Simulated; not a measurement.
# AlGaP₂ seen along its three axes

AlGaP₂ in the tetragonal space group P4̄m2, a = 3.859 Å and c = 5.452 Å. Cell and atoms were relaxed with PBEsol.

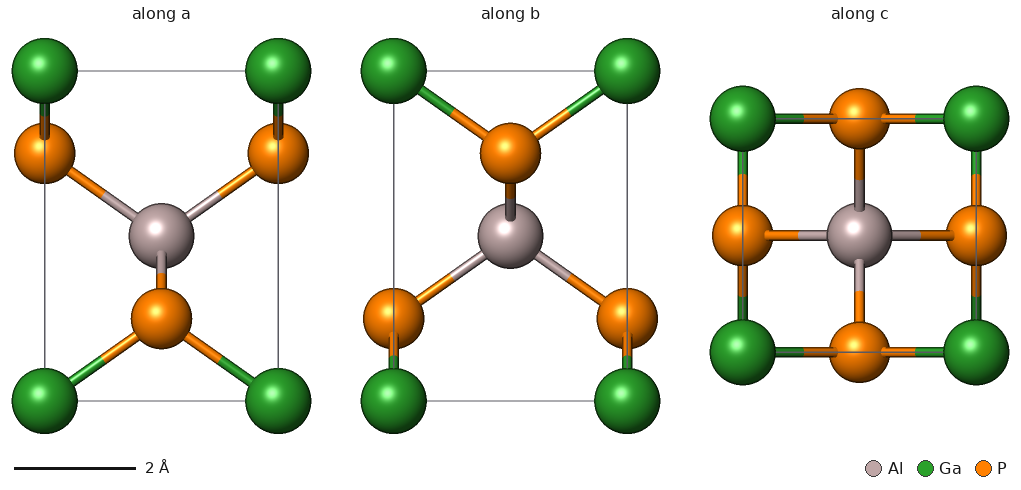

Down c the outline of the cell is a square, 3.86 Å on a side. The other two views show the cell's height c = 5.45 Å.

Atoms that lie behind one another merge in such a view: the 13 balls drawn show at 8 places down a, 8 places down b and 9 places down c.

The structure is taken as given: this run doesn't tell whether it is the form that the compound takes at room conditions.

The run (cell relaxation, PBEsol, AlGaP2, 4 atoms, k-mesh 8×8×6, cutoff 420 eV) took 20 s on 4 threads of Arm Neoverse N1, shared host.
